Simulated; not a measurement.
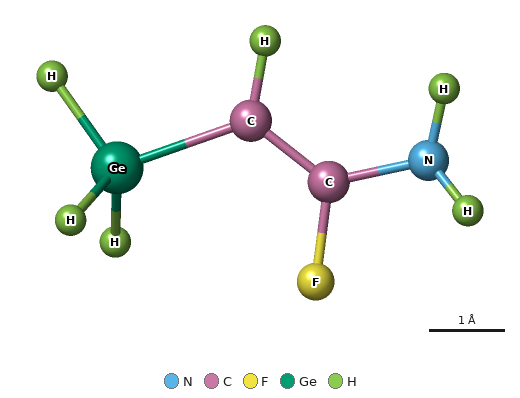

Figure 1. The starting structure (ball-and-stick view, seen at a tilt). Sticks mark near contacts.

**Run report: C₂H₆FGeN, molecular dynamics (part 1 of 2)**

The run: molecular dynamics of C₂H₆FGeN. Method and program: UKS BLYP/def2-SVP.

The geometry comes from this level: PBE0-D4/def2-TZVP.

The input:
```yaml
crystal:
  periodic: [false, false, false]
  atoms:
    - {symbol: N, position_ang: [-1.607283, 0.942441, -1.281227]}
    - {symbol: C, position_ang: [-0.653616, 0.165370, -0.681868]}
    - {symbol: F, position_ang: [-0.596681, -1.027978, -1.291379]}
    - {symbol: C, position_ang: [0.111486, 0.415449, 0.377714]}
    - {symbol: Ge, position_ang: [1.274003, -0.899033, 1.167596]}
    - {symbol: H, position_ang: [-1.592193, 1.914225, -1.021659]}
    - {symbol: H, position_ang: [-1.726619, 0.783536, -2.269484]}
    - {symbol: H, position_ang: [0.046514, 1.404634, 0.814343]}
    - {symbol: H, position_ang: [1.805307, -0.323166, 2.491282]}
    - {symbol: H, position_ang: [2.476380, -1.219127, 0.259451]}
    - {symbol: H, position_ang: [0.528204, -2.213350, 1.455732]}
basis:
  gaussian: {orbitals: def2-SVP}
magnetization: {spin_polarized: true, initial_magnetization: 0}
hamiltonian: {xc: {name: BLYP}}
md: {timestep: 2 fs, n_steps: 30, ensemble: nvt_nose_hoover, temperature: 300, initial_velocities: maxwell_boltzmann, seed: 959}
```

Machine: 4 threads of Arm Neoverse V1, 23 GiB of memory available, shared host.

Launched with:
```bash
dft run in.yaml --threads 4 --pin off --events-out ev --progress --plain --max-ram 10444MiB
```

What the program printed:
```
Functional definition: BLYP
  name "BLYP"
  cite "Becke, Phys. Rev. A 38, 3098 (1988) doi:10.1103/PhysRevA.38.3098"
  cite "Lee, Yang & Parr, Phys. Rev. B 37, 785 (1988) doi:10.1103/PhysRevB.37.785"
  parameter beta = 0.0042
  parameter a = 0.04918
  parameter b = 0.132
  parameter c = 0.2533
  parameter d = 0.349
  exchange = b88_x(beta = beta)
  correlation = lyp_c(a = a, b = b, c = c, d = d)
1335 factors; their error is unknown
mean field evaluation 1: about -62872.3593 eV, gradient 5.2e1 eV
mean field evaluation 2: about -62854.2859 eV, gradient 7.6e1 eV
mean field evaluation 4: about -62883.5984 eV, gradient 7.0e0 eV
mean field evaluation 8: about -62883.7692 eV, gradient 1.2e-1 eV
mean field evaluation 16: about -62883.6853 eV, gradient 2.2e-4 eV
mean field -62883.68530511 eV, -2310.9328108699 hartree, gradient 1.1e-5 eV, S^2 0.000000; 0 other end points of the search recorded, 0 dependent functions left out
the calculation of the forces begins
reference -62883.68566517 eV, -2310.9328241020 hartree; 33, 33 occupied and 85, 85 virtual orbitals, 1335 factors
md step     0: t =     0.00 fs  T =   300.0 K  F+E_penalty+E_count = -62883.68530511 eV  E_kin = 0.349002 eV  conserved = -62883.33630311 eV  (32 SCF iters)
these checks for a lower state are left out or cut short: starts, cluster_reference, orbital_swaps, neighbouring_geometries, increment
1335 factors; their error is unknown
mean field -62883.66496254 eV, -2310.9320632942 hartree, gradient 1.5e-5 eV, S^2 0.000000; 0 other end points of the search recorded, 0 dependent functions left out
the calculation of the forces begins
reference -62883.66532590 eV, -2310.9320766477 hartree; 33, 33 occupied and 85, 85 virtual orbitals, 1335 factors
md step     1: t =     2.00 fs  T =   283.8 K  F+E_penalty+E_count = -62883.66496254 eV  E_kin = 0.330128 eV  conserved = -62883.33483608 eV  (32 SCF iters)
[... from here on the SCF iterations and repeated set-up lines of each step are left out, up to the last step ...]
md step     2: t =     4.00 fs  T =   258.8 K  F+E_penalty+E_count = -62883.62969216 eV  E_kin = 0.301108 eV  conserved = -62883.32860193 eV  (32 SCF iters)
md step     3: t =     6.00 fs  T =   269.5 K  F+E_penalty+E_count = -62883.65255447 eV  E_kin = 0.313533 eV  conserved = -62883.33908578 eV  (32 SCF iters)
md step     4: t =     8.00 fs  T =   260.7 K  F+E_penalty+E_count = -62883.63092307 eV  E_kin = 0.303257 eV  conserved = -62883.32780333 eV  (33 SCF iters)
md step     5: t =    10.00 fs  T =   261.4 K  F+E_penalty+E_count = -62883.64314531 eV  E_kin = 0.304083 eV  conserved = -62883.33930242 eV  (34 SCF iters)
md step     6: t =    12.00 fs  T =   226.8 K  F+E_penalty+E_count = -62883.59141584 eV  E_kin = 0.263815 eV  conserved = -62883.32796940 eV  (33 SCF iters)
md step     7: t =    14.00 fs  T =   227.4 K  F+E_penalty+E_count = -62883.59999233 eV  E_kin = 0.264540 eV  conserved = -62883.33599024 eV  (33 SCF iters)
md step     8: t =    16.00 fs  T =   214.0 K  F+E_penalty+E_count = -62883.57974065 eV  E_kin = 0.248968 eV  conserved = -62883.33152572 eV  (34 SCF iters)
md step     9: t =    18.00 fs  T =   200.4 K  F+E_penalty+E_count = -62883.56887761 eV  E_kin = 0.233172 eV  conserved = -62883.33671713 eV  (34 SCF iters)
md step    10: t =    20.00 fs  T =   171.3 K  F+E_penalty+E_count = -62883.52970874 eV  E_kin = 0.199282 eV  conserved = -62883.33172806 eV  (33 SCF iters)
md step    11: t =    22.00 fs  T =   155.1 K  F+E_penalty+E_count = -62883.50805862 eV  E_kin = 0.180481 eV  conserved = -62883.32919996 eV  (35 SCF iters)
md step    12: t =    24.00 fs  T =   167.4 K  F+E_penalty+E_count = -62883.53197752 eV  E_kin = 0.194757 eV  conserved = -62883.33923332 eV  (34 SCF iters)
md step    13: t =    26.00 fs  T =   156.6 K  F+E_penalty+E_count = -62883.50620041 eV  E_kin = 0.182237 eV  conserved = -62883.32643757 eV  (35 SCF iters)
md step    14: t =    28.00 fs  T =   169.2 K  F+E_penalty+E_count = -62883.53330587 eV  E_kin = 0.196827 eV  conserved = -62883.33949196 eV  (34 SCF iters)
md step    15: t =    30.00 fs  T =   151.5 K  F+E_penalty+E_count = -62883.49918729 eV  E_kin = 0.176212 eV  conserved = -62883.32658652 eV  (35 SCF iters)
md step    16: t =    32.00 fs  T =   172.4 K  F+E_penalty+E_count = -62883.53467146 eV  E_kin = 0.200547 eV  conserved = -62883.33841897 eV  (35 SCF iters)
md step    17: t =    34.00 fs  T =   157.5 K  F+E_penalty+E_count = -62883.50884736 eV  E_kin = 0.183206 eV  conserved = -62883.33070059 eV  (34 SCF iters)
md step    18: t =    36.00 fs  T =   150.7 K  F+E_penalty+E_count = -62883.50385147 eV  E_kin = 0.175314 eV  conserved = -62883.33438518 eV  (35 SCF iters)
md step    19: t =    38.00 fs  T =   148.0 K  F+E_penalty+E_count = -62883.49914687 eV  E_kin = 0.172160 eV  conserved = -62883.33367286 eV  (34 SCF iters)
md step    20: t =    40.00 fs  T =   144.2 K  F+E_penalty+E_count = -62883.48908482 eV  E_kin = 0.167769 eV  conserved = -62883.32889802 eV  (34 SCF iters)
md step    21: t =    42.00 fs  T =   164.1 K  F+E_penalty+E_count = -62883.52285816 eV  E_kin = 0.190908 eV  conserved = -62883.34055871 eV  (32 SCF iters)
md step    22: t =    44.00 fs  T =   152.0 K  F+E_penalty+E_count = -62883.49064565 eV  E_kin = 0.176885 eV  conserved = -62883.32349761 eV  (33 SCF iters)
md step    23: t =    46.00 fs  T =   178.4 K  F+E_penalty+E_count = -62883.53586540 eV  E_kin = 0.207483 eV  conserved = -62883.33938291 eV  (34 SCF iters)
md step    24: t =    48.00 fs  T =   174.4 K  F+E_penalty+E_count = -62883.52012016 eV  E_kin = 0.202919 eV  conserved = -62883.32962921 eV  (33 SCF iters)
md step    25: t =    50.00 fs  T =   185.2 K  F+E_penalty+E_count = -62883.53796957 eV  E_kin = 0.215444 eV  conserved = -62883.33649134 eV  (34 SCF iters)
md step    26: t =    52.00 fs  T =   170.2 K  F+E_penalty+E_count = -62883.51239795 eV  E_kin = 0.198049 eV  conserved = -62883.32991102 eV  (33 SCF iters)
md step    27: t =    54.00 fs  T =   170.5 K  F+E_penalty+E_count = -62883.51549028 eV  E_kin = 0.198308 eV  conserved = -62883.33435631 eV  (34 SCF iters)
md step    28: t =    56.00 fs  T =   170.3 K  F+E_penalty+E_count = -62883.51269687 eV  E_kin = 0.198126 eV  conserved = -62883.33344024 eV  (33 SCF iters)
md step    29: t =    58.00 fs  T =   162.4 K  F+E_penalty+E_count = -62883.49865160 eV  E_kin = 0.188894 eV  conserved = -62883.33036294 eV  (34 SCF iters)
these checks for a lower state are left out or cut short: starts, cluster_reference, orbital_swaps, neighbouring_geometries, increment
1335 factors; their error is unknown
mean field -62883.50731344 eV, -2310.9262697968 hartree, gradient 2.2e-5 eV, S^2 0.000000; 0 other end points of the search recorded, 0 dependent functions left out
the calculation of the forces begins
reference -62883.50767938 eV, -2310.9262832447 hartree; 33, 33 occupied and 85, 85 virtual orbitals, 1335 factors
1335 factors; their error is unknown
mean field evaluation 256: about -62883.3629 eV, gradient 7.7e0 eV
mean field -62883.50731344 eV, -2310.9262697968 hartree, gradient 2.4e-5 eV, S^2 0.000000; 1 other end points of the search recorded, 0 dependent functions left out
the calculation of the forces begins
reference -62883.50767938 eV, -2310.9262832447 hartree; 33, 33 occupied and 85, 85 virtual orbitals, 1335 factors
md step    30: t =    60.00 fs  T =   164.2 K  F+E_penalty+E_count = -62883.50731344 eV  E_kin = 0.191016 eV  conserved = -62883.33869023 eV  (31 SCF iters)
```

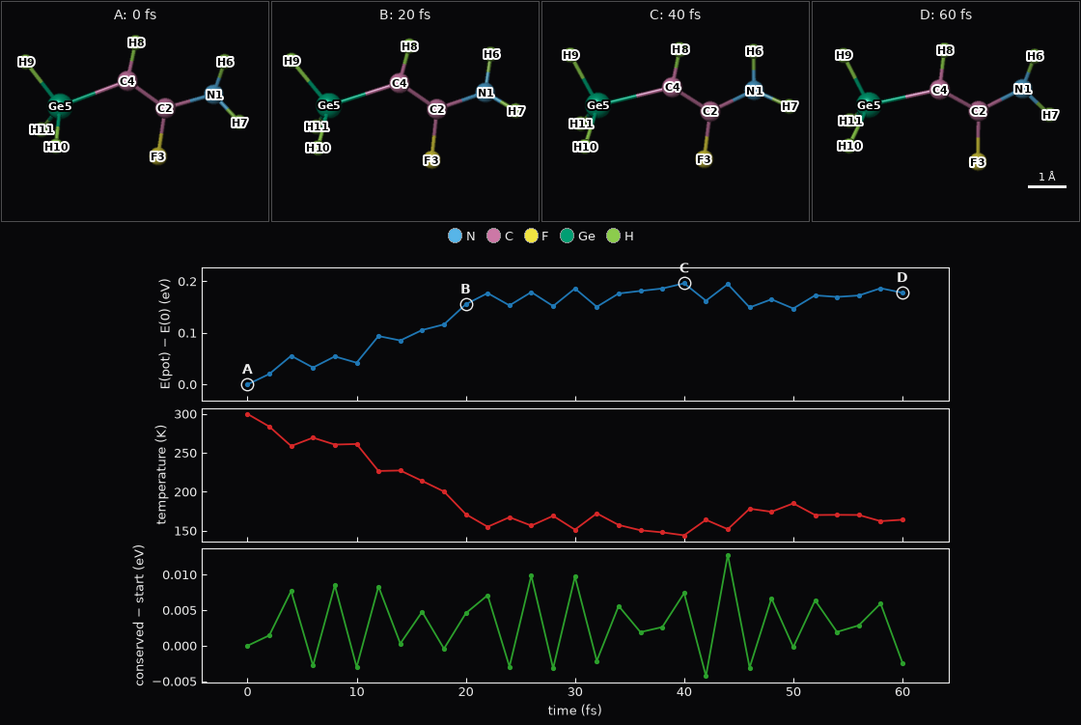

Figure 2. Frames of the molecular dynamics (ball-and-stick, seen at a tilt) above the curves, on which the letters mark them. The trajectory kept here has 31 frames over 60 fs. The temperature starts at 300 K, ranges from 144 to 300 K and averages 163 K over the second half. The potential energy ends 0.178 eV above its first value. The conserved quantity stays within 0.017 eV. After an unweighted best fit of the last frame on the first, the root-mean-square displacement is 0.28 Å, and H10 has moved furthest (0.46 Å).

```
Total energy: -62883.50767938 eV, -2310.9262832447 hartree
Atom 0 at    -1.740497     0.950265    -1.101325 Å, force     0.517836    -0.932379    -0.290844 eV/Å
Atom 1 at    -0.631169     0.161986    -0.784101 Å, force    -0.523322    -0.425432    -0.625117 eV/Å
Atom 2 at    -0.663887    -1.004448    -1.549904 Å, force    -0.063435     0.774942     0.801868 eV/Å
Atom 3 at     0.318488     0.363345     0.151208 Å, force    -0.091347    -0.036958     0.138982 eV/Å
Atom 4 at     1.284794    -0.896636     1.242815 Å, force     0.822435    -0.548584    -0.589190 eV/Å
Atom 5 at    -1.722040     1.939835    -0.881893 Å, force     0.106371     0.267076     0.154356 eV/Å
Atom 6 at    -2.126688     0.712343    -2.014369 Å, force    -0.157304     0.221177    -0.214316 eV/Å
Atom 7 at     0.266664     1.317826     0.672123 Å, force    -0.157848     0.509624     0.065478 eV/Å
Atom 8 at     1.661299    -0.100746     2.482731 Å, force     0.192649     0.304450     0.492031 eV/Å
Atom 9 at     2.623129    -1.495460     0.639480 Å, force    -0.343329     0.183835     0.044591 eV/Å
Atom 10 at     0.441474    -2.090771     1.701624 Å, force    -0.302705    -0.317752     0.022161 eV/Å
Dipole moment:    -0.406923     0.524582    -0.239749 e Å
```

Trajectory as extended XYZ (Å, eV, eV/Å), 19 of the 31 frames kept, from step=0 to step=30:
```
11
Properties=species:S:1:pos:R:3:forces:R:3 step=0 time_fs=0.0 energy=-62883.68530 temperature=300.0
N    -1.6073    0.9424   -1.2812   -0.4414   0.0420   0.1558
C    -0.6536    0.1654   -0.6819   -0.3168   0.0426  -0.3706
F    -0.5967   -1.0280   -1.2914    0.0811  -0.9797  -0.4748
C     0.1115    0.4154    0.3777    0.5454   0.0984   0.7181
Ge    1.2740   -0.8990    1.1676    0.0916  -0.0649   0.0984
H    -1.5922    1.9142   -1.0217   -0.0639   0.6873   0.1427
H    -1.7266    0.7835   -2.2695   -0.1340  -0.0851  -0.6879
H     0.0465    1.4046    0.8143    0.0025   0.5247   0.2696
H     1.8053   -0.3232    2.4913    0.1121   0.0873   0.2438
H     2.4764   -1.2191    0.2595    0.2354  -0.0885  -0.1567
H     0.5282   -2.2134    1.4557   -0.1120  -0.2640   0.0616
11
Properties=species:S:1:pos:R:3:forces:R:3 step=2 time_fs=4.0 energy=-62883.62969 temperature=258.8
N    -1.6188    0.9330   -1.2745   -0.9582   1.4763  -0.8575
C    -0.6609    0.1617   -0.6868   -0.1049   0.0247  -0.5885
F    -0.6063   -1.0242   -1.3116    0.1583  -1.0467  -0.4396
C     0.1388    0.4141    0.3468    0.5433   0.9727   1.3325
Ge    1.2772   -0.8980    1.1759   -0.2574  -0.4370   0.6874
H    -1.6969    1.9011   -0.8906    0.0451  -0.7897  -0.5110
H    -1.6951    0.8654   -2.3234    0.0802   0.1037   1.1451
H     0.0882    1.4190    0.8171   -0.0049  -0.2450  -0.2430
H     1.8243   -0.3111    2.5491   -0.1925  -0.2311  -0.4417
H     2.4634   -1.2701    0.2772    0.3481  -0.1023  -0.1660
H     0.4239   -2.2132    1.4143    0.3428   0.2744   0.0822
11
Properties=species:S:1:pos:R:3:forces:R:3 step=3 time_fs=6.0 energy=-62883.65255 temperature=269.5
N    -1.6284    0.9336   -1.2750   -0.6530   0.8134   0.6121
C    -0.6654    0.1599   -0.6922    0.2068   0.1186  -0.2591
F    -0.6106   -1.0255   -1.3232    0.1756  -0.9150  -0.3612
C     0.1553    0.4174    0.3375    0.1515   0.8233   0.8666
Ge    1.2787   -0.8978    1.1806   -0.0935  -0.6484   0.4469
H    -1.7482    1.8585   -0.8492    0.0016  -0.0834  -0.2578
H    -1.6744    0.9132   -2.2863   -0.0783  -0.0116  -0.4864
H     0.1088    1.4203    0.8098   -0.0249  -0.1920  -0.2619
H     1.8251   -0.3160    2.5579   -0.2025  -0.2436  -0.4663
H     2.4784   -1.3021    0.2748    0.0749  -0.0021   0.0589
H     0.3873   -2.2020    1.3981    0.4418   0.3407   0.1081
11
Properties=species:S:1:pos:R:3:forces:R:3 step=5 time_fs=10.0 energy=-62883.64315 temperature=261.4
N    -1.6521    0.9383   -1.2697   -0.3219   0.0424  -0.2885
C    -0.6712    0.1578   -0.7042    0.7919   0.3408   0.3361
F    -0.6182   -1.0332   -1.3481    0.1883  -0.4173  -0.0778
C     0.1882    0.4300    0.3248   -0.7008  -0.2130  -0.5188
Ge    1.2815   -0.8984    1.1905    0.2305  -0.7287  -0.5537
H    -1.8563    1.8014   -0.7769    0.0166   0.3490  -0.0478
H    -1.6435    1.0079   -2.3017   -0.0929  -0.0363   0.4059
H     0.1463    1.4188    0.7726   -0.0507   0.5152   0.0454
H     1.8069   -0.3498    2.5307    0.0595   0.0410   0.1726
H     2.5068   -1.3620    0.2843   -0.3172   0.1810   0.3332
H     0.3629   -2.1453    1.3796    0.1968  -0.0740   0.1932
```

The run behind this (11 atoms in its input) took 69 s of wall time on 4 threads of Arm Neoverse V1. The machine was shared with other jobs. The program was a development build.
